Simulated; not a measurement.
## Single-point calculation, with input and output: Ti$_{12}$Pt

System: Ti$_{12}$Pt (slab, 13 atoms in the cell).
Method: DFT PBE, scalar-relativistic, plane waves, PAW, no spin polarisation.

The structure derives from a Materials Project entry. It belongs to a series of runs on one base structure; here: Pt at a bridge Ti-Ti site. Figures and captions count atoms from 1; the log counts them from 0 in places.

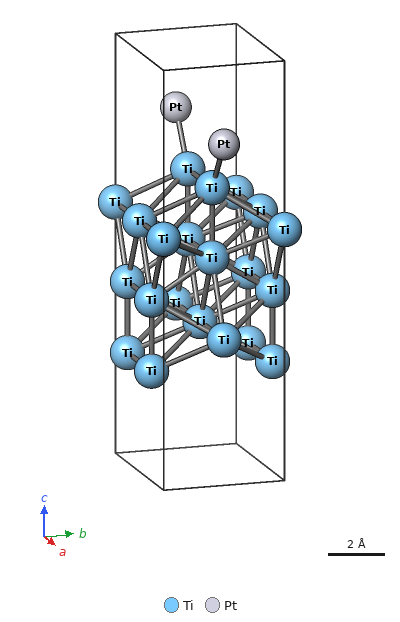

Figure 1. The input geometry (ball-and-stick view of the cell of the calculation, with the vacuum cut short, seen slightly off an axis). An atom can appear more than once, as a periodic image.

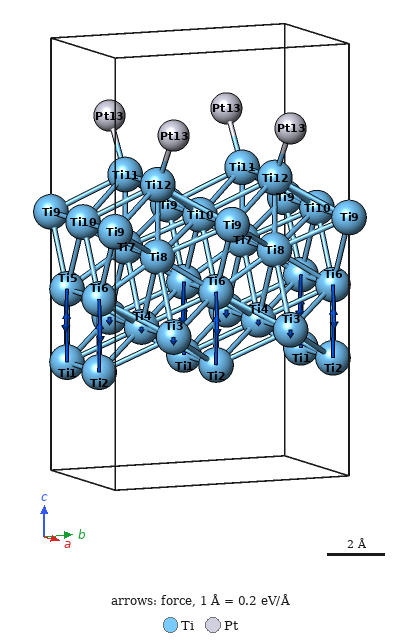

Figure 2. Forces on the atoms as blue arrows (ball-and-stick view of the 1 × 2 repeat of the cell, with the vacuum cut short, seen slightly off an axis; atoms are numbered from 1 in the order of the input); the smallest are left out. The largest act on Ti1, Ti2 (0.37 eV/Å); Ti5, Ti6 (0.32 eV/Å). The geometry is not a stationary point of this energy.

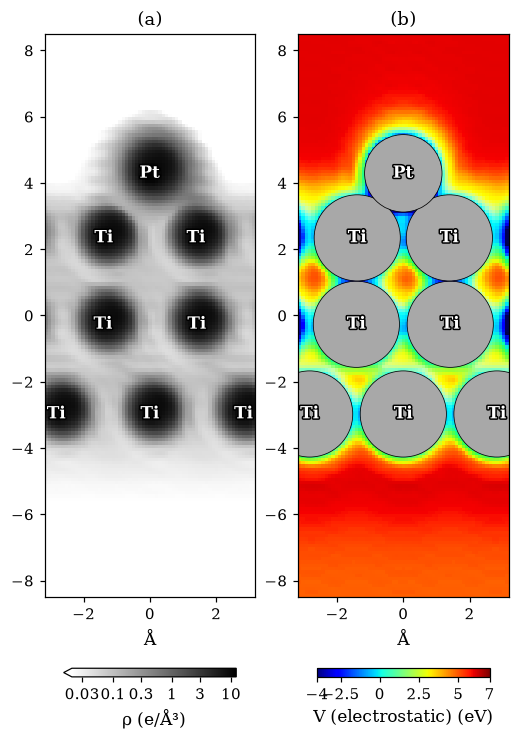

Figure 3. (a) valence charge density (pseudo); (b) electrostatic potential (local pseudopotential plus Hartree) felt by an electron on the (010) plane of the calculation cell, a cut from vacuum to vacuum. Grey discs, where drawn, cover atomic cores. The section cuts through Ti and Pt sites. Ti–Pt (2.39 Å): ρ is about 0.64 e/Å³ halfway. Ti–Ti (2.61 Å): the density is about 0.22 e/Å³ at the midpoint. Ti–Ti (2.78 Å): ρ is about 0.21 e/Å³ halfway. Ti–Ti (2.83 Å): the density is about 0.19 e/Å³ at the midpoint. The density dies away to nearly zero in the vacuum. The fields are those of the smooth PAW valence density.

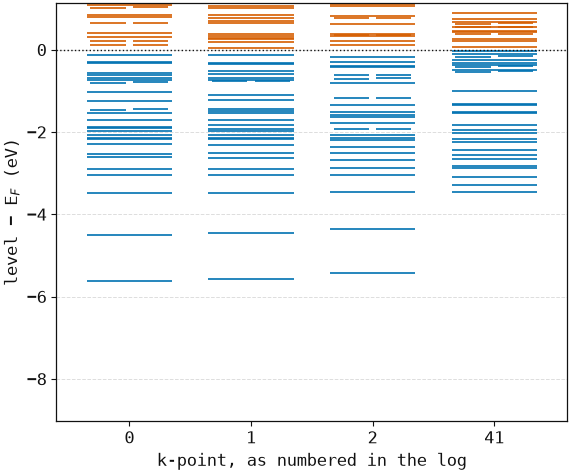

Figure 4. Kohn–Sham levels near the Fermi level (dotted) at the few k-points that the log prints; levels within 0.02 eV of each other stand side by side. The system is metallic on the full mesh.

These pictures come from the run below.

The input:
```yaml
crystal:
  lattice:
    - [5.65248854, 0.0, 0.0]
    - [0.0, 4.56737483, 0.0]
    - [0.0, 0.0, 27.2124377171]
  atoms:
    - { symbol: Ti, position: [0.25, 1.0, 0.3307311198] }
    - { symbol: Ti, position: [0.75, 1.0, 0.3307311198] }
    - { symbol: Ti, position: [0.0, 0.5, 0.3791827748] }
    - { symbol: Ti, position: [0.5, 0.5, 0.3791827748] }
    - { symbol: Ti, position: [0.25, 0.0, 0.4276344207] }
    - { symbol: Ti, position: [0.75, 0.0, 0.4276344207] }
    - { symbol: Ti, position: [0.2506121628, 0.5, 0.4786546964] }
    - { symbol: Ti, position: [0.7493878372, 0.5, 0.4786546964] }
    - { symbol: Ti, position: [0.0, 0.0, 0.5232703747] }
    - { symbol: Ti, position: [0.5, 0.0, 0.5230162327] }
    - { symbol: Ti, position: [0.245936525, 0.5, 0.5744579884] }
    - { symbol: Ti, position: [0.754063475, 0.5, 0.5744579884] }
    - { symbol: Pt, position: [0.0, 0.5, 0.6460583793] }
basis:
  ecutwfc: 420.0
  fft_grid_basis: typed
kpoints:
  mp_grid: { grid: [11, 13, 1] }
hamiltonian:
  xc: pbe
  pseudopotentials: { kind: paw }
scf:
  occupations: { method: gaussian, width: 0.1 }
output:
  forces: true
  eigenvalues: true
  band_densities:
    - { e_range: [-2.0, -1.0] }
    - { e_range: [-1.0, -0.5] }
    - { e_range: [-0.5, -0.25] }
    - { e_range: [-0.25, 0.0] }
    - { e_range: [0.0, 0.25] }
    - { e_range: [0.25, 0.5] }
    - { e_range: [0.5, 1.0] }
    - { e_range: [1.0, 1.5] }
  band_residual_tolerance: 1.0e-05
  write_potential: true
  elf: true
  write_density: true
  volumetric_format: npy
efield:
  axis: 3
  dipole_correction: true
  ramp_width: 0.04
checkpoint:
  read: start.run
  write: ck
  compress: false
  write_wavefunctions: false
  write_every: 100000
```

Launched with:
```bash
dft run input.yaml --threads 4 --pin off --max-ram 8847MiB --backend cpu --events-out ev --progress --plain --runs-dir out
```

The program's output:
```
Warning: checkpoint.read: spin treatment differs: saved collinear, current unpolarized; the saved charge density seeds this run and the saved magnetisation is not carried: this deck is unpolarised; the saved density holds an absolute magnetisation of 6.6e-4 μB; saved orbitals and DFT+U occupations are not carried; the saved PAW projector densities are carried summed over spin
Engine: dft, x86_64-unknown-linux-gnu
Pseudopotentials: kind: paw
Pseudopotential: Ti, paw, valence charge 12, recommended cutoff 420 eV (normal), Ti.paw
Pseudopotential: Pt, paw, valence charge 18, recommended cutoff 420 eV (normal), Pt.paw
Functional definition: PBE
  parameter kappa = 0.804
  parameter beta = 0.06672455060314922
  exchange = pbe_x(kappa = kappa, mu = beta*pi^2/3)
  correlation = pbe_c(beta = beta)
Crystal: 13 atoms, lattice volume = 702.544 Å³
Basis set: ecut = 420 eV, 13783 PW (Γ), exchange–correlation on 80×64×384 points (8 copies of the dense FFT grid, shifted against one another)
Bands: 98, of which v1, the nominal top of the filled ones, is band 81 counted from 1 (80 counted from 0)
Symmetry: 4 space group operations
Space group: Pmm2 (ITA 25), of the structure as read, at distance tolerance 8.9e-5 Å
k-points: 42 of 143
Non-local potential: Ti, projectors of the file, l = 0: 3, l = 1: 2, l = 2: 3, l = 3: 1
Non-local potential: Pt, projectors of the file, l = 0: 3, l = 1: 2, l = 2: 2, l = 3: 1
PAW form: soft (Blöchl's): semilocal exchange-correlation on the pseudo side does not see the compensation charge
PAW one-centre angular grid: Ti, 590 points (default); XC on 64 Gauss nodes
PAW one-centre angular grid: Pt, 590 points (default); XC on 64 Gauss nodes
Initial density: read from a saved state, or passed on in memory by an earlier SCF of this step, an earlier step, the calling program or the single point that the run made first
Initial wavefunctions: pseudopotential atomic-orbital guess
Functional: x = pbe(κ = 0.804, μ = 0.2195149727645171), c = pbe(β = 0.06672455060314922)
iter 1 solved again at ethr=2.81e-6 eV; its pass at ethr=3.10e-3 eV (dr2=4.55e-3 eV) is discarded
SCF iter   1: F=—  HF=-42512.132957 eV  |F-HF|=—  |Δ(HF+E_count)|=         —  Δρ=3.12e-4  dr2=8.01e-4  ethr=2.81e-6  p=-0.153 e·Å  D=-3.94e-2 V/Å  ΔV_dip=1.07 eV  dr2_dipole=1.25e-4  V_vac-E_F(+/−)=4.46/3.38 eV  ⟨swp⟩=5.2  Hψ=29155  notcnv=0
efield: sawtooth ramp at fractional position 0.9800 (handed on by an earlier solve), width 0.0400; the density the first Hamiltonian is built on has a dipole p = -0.153 e·Å; the dipole correction subtracts the counter field D = -3.94e-2 V/Å, which shifts the + side's vacuum level by +1.07 eV against the − side's; the planar-averaged density in the ramp window peaks in size at 1.3e-6 e/Å³
preconditioner: auto → LDOS  [metal: Δε(μ)=0.003 eV  Ē_g=2.393 eV  σ=0.100 eV  W_gap=0.01  n_scr=122 (ndim 8)  ℏωp=10.7 eV  f_vac=0.589  D(μ)=18.64/eV (n_scr^D=126)  β→1.0]
SCF iter   2: F=—  HF=-42512.132842 eV  |F-HF|=—  |Δ(HF+E_count)|=   1.15e-4  Δρ=1.66e-4  dr2=1.65e-4  ethr=4.94e-7  p=-0.152 e·Å  D=-3.91e-2 V/Å  ΔV_dip=1.06 eV  dr2_dipole=1.82e-6  V_vac-E_F(+/−)=4.45/3.38 eV  ⟨swp⟩=2.1  Hψ=7275  notcnv=0
SCF iter   3: F=—  HF=-42512.132825 eV  |F-HF|=—  |Δ(HF+E_count)|=   1.69e-5  Δρ=3.78e-5  dr2=1.82e-5  ethr=1.02e-7  p=-0.152 e·Å  D=-3.92e-2 V/Å  ΔV_dip=1.07 eV  dr2_dipole=3.01e-6  V_vac-E_F(+/−)=4.45/3.38 eV  ⟨swp⟩=2.2  Hψ=7315  notcnv=0
SCF iter   4: F=—  HF=-42512.132706 eV  |F-HF|=—  |Δ(HF+E_count)|=   1.19e-4  Δρ=1.52e-5  dr2=1.93e-6  ethr=1.12e-8  p=-0.152 e·Å  D=-3.91e-2 V/Å  ΔV_dip=1.07 eV  dr2_dipole=2.27e-8  V_vac-E_F(+/−)=4.45/3.38 eV  ⟨swp⟩=2.4  Hψ=5471  notcnv=0
SCF iter   5: F=—  HF=-42512.132706 eV  |F-HF|=—  |Δ(HF+E_count)|=   4.74e-7  Δρ=5.11e-6  dr2=1.56e-7  ethr=1.19e-9  p=-0.152 e·Å  D=-3.91e-2 V/Å  ΔV_dip=1.07 eV  dr2_dipole=1.47e-8  V_vac-E_F(+/−)=4.45/3.38 eV  ⟨swp⟩=2.8  Hψ=7820  notcnv=0
SCF iter   6: F=-42512.132707 eV  HF=-42512.132707 eV  |F-HF|=1.53e-7  |Δ(HF+E_count)|=   6.16e-7  Δρ=2.59e-6  dr2=6.05e-8  ethr=6.17e-11  p=-0.152 e·Å  D=-3.92e-2 V/Å  ΔV_dip=1.07 eV  dr2_dipole=2.19e-9  V_vac-E_F(+/−)=4.45/3.38 eV  ⟨swp⟩=27.5  Hψ=35302  notcnv=0
SCF 1 converged in 6 iterations: F = -42512.132707 eV  dr2 = 6.05e-8
  greatest PAW one-centre occupation: 1.000 electrons in one spin orbital (limit 2), on the Pt atom at site 12 (counted from 0), in its partial waves of l = 0
NSCF: frozen V_eff on 42 k-points
efield: sawtooth ramp at fractional position 0.9800 (kept from the solve that this one continues, or follows in the run), width 0.0400; the density the first Hamiltonian is built on has a dipole p = -0.152 e·Å; the dipole correction subtracts the counter field D = -3.92e-2 V/Å, which shifts the + side's vacuum level by +1.07 eV against the − side's; the planar-averaged density in the ramp window peaks in size at 1.3e-6 e/Å³
WARN: The output density's exchange-correlation potential varies sharply where the density is thin. Do not read a vacuum level from v_tot or v_xc, or from such a field of the output density. On a cell that repeats whose density bears no net charge and no dipole along the vacuum's axis use v_es (v_loc + v_h of the components); under efield.dipole_correction with no amplitude use v_es + v_field, which holds any external_charges[].barrier, or the levels of the report's work_function block, which leave it out; under a non-zero efield.amplitude the vacuum is tilted and has no level; on a cell that repeats and bears such a dipole with no correction it is tilted too, and efield.dipole_correction with no amplitude gives each side of its ramp a level where efield: is served; in a cell that repeats whose density bears a net charge (total_charge, or a fill off its count) it is curved and has none; of a slab under crystal.periodic whose density bears no net charge use v_es, which has a level on each side, short of where the two are joined; of another it falls or rises all the way out and has none; of a slab beside external_charges read slab_vacuum_level instead, which it has where they leave it neutral. The grid or the basis barely resolves most such structure, and the values can differ between equally converged runs; as a rule a tighter scf.convergence.dr2_threshold does not remove it. Where the density itself ripples (under the LDA too) a higher basis.ecutwfc lessens it. The files hold the spikes' plane waves up to the density's cutoff. Files: v_tot_of_output_density and the like, and their columns of v_z.tsv (output.write_potential); v_xc_of_output_density and the like, and their columns of v_comp_z.tsv (output.write_potential_components). Measured: with its Gaussian average of σ = 0.25 Å subtracted twice, the exchange-correlation potential is over 0.1 eV at 65 of the grid points where the equally averaged density (valence and model cores) is under 1e-3 e/Å³, and 0.204 eV at the most among them, at an averaged density of 9.7e-4 e/Å³. The input density's (outcome.potential() and, of a run that writes arrays, v_tot and v_xc) is over 0.1 eV, so measured, at 391 points of its own thin density, 0.213 eV at the most. See output.write_potential in the manual, Limitations
SCF converged after 6 iterations
Free energy (F): -42512.132707 eV
Harris-Foulkes:  -42512.132707 eV  (|F-HF|=1.53e-7)
Internal energy: -42512.039564 eV  (E = F + TS)
E sigma→0 (E₀):  -42512.086136 eV
Entropy (-TS):   -0.093143 eV (-7.165 meV/atom)
Fermi energy:    1.787627 eV
Dipole field:    D = -0.039117 V/Å  (p = -0.151872 e·Å, saw-weighted, corrected)
Work function:   Φ+ = 4.4490 eV   Φ− = 3.3846 eV
Levels:          The Fermi level and band energies are counted from a zero that moves with the ramp; work functions are not
--- Per-component energies (eV) ---
  E_band       = -4050.849396
  E_kinetic    = 3899.143751
  E_local      = -192815.297273  (includes V_loc(G=0)·N_el)
  E_nonlocal   = 305.638232
  E_hartree    = 94332.523428
  E_xc         = -1422.233410
  E_vxc        = -1753.261634  (∫ρ·V_xc dr)
  E_paw        = -22029.381997  (= ΣΔE_a)
  E_vpaw       = -2347.558407  (= ΣTr[D̂ρ^β])
  E_aug_tail   = 0.001661  (compensation charges beyond the density's cutoff)
  E_efield     = 0.002970  (sawtooth field / dipole correction)
  E_vefield    = -4.507029  (∫n·V_field dr)
  E_ewald      = 75217.563073
  E_smearing   = -0.093143  (= −TS)
  E_closure    = -0.000000  (closes the sum)
  Σ components = -42512.132707   (vs F -42512.132707, Δ=0.00e0)
--- Forces (eV/Å), atoms counted from 1 ---
  atom   1  Ti    -0.00881794     0.00000000     0.36987277
  atom   2  Ti     0.00881794     0.00000000     0.36987277
  atom   3  Ti    -0.00000000     0.00000000    -0.06425610
  atom   4  Ti    -0.00000000     0.00000000    -0.04880956
  atom   5  Ti    -0.02599530     0.00000000    -0.32224426
  atom   6  Ti     0.02599530     0.00000000    -0.32224426
  atom   7  Ti    -0.00352512     0.00000000     0.01819684
  atom   8  Ti     0.00352512     0.00000000     0.01819684
  atom   9  Ti     0.00000000     0.00000000     0.00442840
  atom  10  Ti    -0.00000000     0.00000000    -0.01378864
  atom  11  Ti     0.00265550     0.00000000    -0.00732961
  atom  12  Ti    -0.00265550     0.00000000    -0.00732961
  atom  13  Pt     0.00000000     0.00000000     0.00539456
  max |Σ_I F_I| component: 3.99e-5 eV/Å
--- Band table (eV; the first three rows and the last of 42) ---
  k-point 0: bands = ["-95.8691", "-55.1454", "-55.1383", "-55.0817", "-55.0734", "-55.0208", "-54.9971", "-54.9696", "-54.8808", "-54.7677", "-54.7191", "-54.6676", "-54.6136", "-50.3901", "-50.1198", "-49.8449", "-31.6499", "-31.6227", "-31.5968", "-31.5277", "-31.5251", "-31.5234", "-31.4994", "-31.4761", "-31.4134", "-31.4101", "-31.3411", "-31.3402", "-31.3397", "-31.3282", "-31.3164", "-31.3059", "-31.2239", "-31.2215", "-31.2179", "-31.1971", "-31.1917", "-31.1499", "-31.1231", "-31.1187", "-31.0615", "-31.0540", "-30.9750", "-30.9495", "-30.9302", "-30.9091", "-30.8103", "-30.8038", "-30.7750", "-30.7538", "-30.7189", "-30.7179", "-3.8278", "-2.7131", "-1.6961", "-1.2641", "-1.1241", "-0.8257", "-0.7395", "-0.5171", "-0.3916", "-0.3713", "-0.2857", "-0.1934", "-0.1261", "-0.1014", "0.0774", "0.2538", "0.3220", "0.3384", "0.5331", "0.7573", "0.9815", "1.0013", "1.0419", "1.0943", "1.1821", "1.2288", "1.4536", "1.4796", "1.6691", "1.8956", "1.9014", "2.0023", "2.0092", "2.1028", "2.1822", "2.4334", "2.4442", "2.5740", "2.6273", "2.8103", "2.8263", "2.8831", "2.9749", "3.3125", "3.3622", "3.4505"]
  k-point 1: bands = ["-95.8691", "-55.1449", "-55.1380", "-55.0817", "-55.0734", "-55.0211", "-54.9972", "-54.9696", "-54.8807", "-54.7666", "-54.7177", "-54.6692", "-54.6151", "-50.3901", "-50.1198", "-49.8449", "-31.6531", "-31.6224", "-31.5985", "-31.5286", "-31.5255", "-31.5180", "-31.5012", "-31.4720", "-31.4195", "-31.4143", "-31.3648", "-31.3625", "-31.3207", "-31.3193", "-31.3111", "-31.2895", "-31.2314", "-31.2192", "-31.2098", "-31.1987", "-31.1881", "-31.1475", "-31.1186", "-31.1183", "-31.0604", "-31.0579", "-30.9756", "-30.9496", "-30.9305", "-30.9145", "-30.8103", "-30.8007", "-30.7743", "-30.7551", "-30.7216", "-30.7164", "-3.7785", "-2.6775", "-1.6885", "-1.2645", "-1.1125", "-0.8477", "-0.7324", "-0.5340", "-0.3956", "-0.3646", "-0.2852", "-0.1850", "-0.1329", "-0.0492", "0.0885", "0.2561", "0.2954", "0.3551", "0.5584", "0.6892", "1.0189", "1.0317", "1.0513", "1.0888", "1.1938", "1.2776", "1.4286", "1.4559", "1.6612", "1.8377", "1.9742", "2.0384", "2.0622", "2.1151", "2.1721", "2.4294", "2.4771", "2.5685", "2.6218", "2.8108", "2.8498", "2.9403", "2.9959", "3.3002", "3.3057", "3.4837"]
  k-point 2: bands = ["-95.8691", "-55.1437", "-55.1373", "-55.0816", "-55.0733", "-55.0218", "-54.9974", "-54.9696", "-54.8804", "-54.7634", "-54.7135", "-54.6738", "-54.6194", "-50.3901", "-50.1198", "-49.8449", "-31.6610", "-31.6211", "-31.6033", "-31.5360", "-31.5260", "-31.5065", "-31.4970", "-31.4632", "-31.4401", "-31.4173", "-31.3897", "-31.3847", "-31.3167", "-31.3059", "-31.3038", "-31.2634", "-31.2420", "-31.2193", "-31.1946", "-31.1872", "-31.1864", "-31.1418", "-31.1172", "-31.1077", "-31.0663", "-31.0570", "-30.9776", "-30.9517", "-30.9365", "-30.9236", "-30.8102", "-30.7929", "-30.7720", "-30.7586", "-30.7314", "-30.7111", "-3.6323", "-2.5737", "-1.6663", "-1.2655", "-1.0809", "-0.8964", "-0.7312", "-0.5674", "-0.3984", "-0.3632", "-0.2877", "-0.1462", "-0.1355", "0.0105", "0.1429", "0.1894", "0.2755", "0.4434", "0.6156", "0.6163", "0.9743", "1.0728", "1.0909", "1.1664", "1.1762", "1.3771", "1.3972", "1.4785", "1.6067", "1.9075", "2.0000", "2.1199", "2.1438", "2.1537", "2.1788", "2.3989", "2.5585", "2.5634", "2.6043", "2.8387", "2.8933", "3.0563", "3.0658", "3.2121", "3.2804", "3.4359"]
  k-point 41: bands = ["-95.8691", "-55.1136", "-55.1115", "-55.1056", "-55.0954", "-55.0033", "-54.9921", "-54.9916", "-54.8860", "-54.7115", "-54.7037", "-54.6854", "-54.6773", "-50.3900", "-50.1198", "-49.8451", "-31.6517", "-31.6389", "-31.5697", "-31.5398", "-31.4356", "-31.4193", "-31.4179", "-31.4068", "-31.4014", "-31.3649", "-31.3523", "-31.3321", "-31.3245", "-31.3187", "-31.3064", "-31.2985", "-31.2168", "-31.2006", "-31.1939", "-31.1717", "-31.1690", "-31.1643", "-31.1378", "-31.1333", "-31.0501", "-31.0457", "-31.0266", "-31.0012", "-30.9892", "-30.9853", "-30.9755", "-30.9461", "-30.7514", "-30.7472", "-30.7429", "-30.7379", "-1.6825", "-1.4964", "-1.3042", "-1.0856", "-1.0455", "-0.8773", "-0.7731", "-0.6475", "-0.4678", "-0.3954", "-0.2485", "-0.1774", "-0.0335", "0.2426", "0.2738", "0.4463", "0.4695", "0.7916", "1.2444", "1.2569", "1.3027", "1.3710", "1.3824", "1.4044", "1.4541", "1.5342", "1.6146", "1.6267", "1.6779", "1.7651", "1.8518", "1.9910", "2.0359", "2.1614", "2.1740", "2.2157", "2.2467", "2.3262", "2.3313", "2.3479", "2.4163", "2.4331", "2.4584", "2.5373", "2.6660", "2.9664"]
--- Band densities, each state counted as filled ---
  window                                       electrons  max residual (eV)  cut levels
  e_range: [-2, -1]                            16.041958             3.4e-9           0
  e_range: [-1, -0.5]                          10.573427             3.5e-9           0
  e_range: [-0.5, -0.25]                        5.230769             3.5e-9           0
  e_range: [-0.25, 0]                           4.545455             6.2e-9           0
  e_range: [0, 0.25]                            5.566434             4.6e-6           0
  e_range: [0.25, 0.5]                          6.769231             4.8e-6           0
  e_range: [0.5, 1]                            12.391608             2.5e-6           0
  e_range: [1, 1.5]                            10.349650             2.6e-6           0
```

Key numbers:

| quantity | value |
| --- | --- |
| outcome | converged |
| electrons treated | 162 |
| free energy | −42512.1327 eV |
| work function, top face | 4.45 eV |
| work function, bottom face | 3.38 eV |
| Fermi energy | 1.788 eV |
| gap on the k-point mesh | none (metallic) |
| work function (upper face) | 4.45 eV |
| largest force (length of the vector) | 0.370 eV/Å |
| hardware | 4 threads of Intel Xeon @ 2.50GHz (Skylake/Cascade Lake), 32 GiB of memory available, shared host |
| wall time | 4.9 min (CPU time 19 min) |
| peak memory | 4.1 GiB |

The program warns: the exchange-correlation potential is rough where the density is thin. Spin–orbit coupling is left out, which matters for Pt.
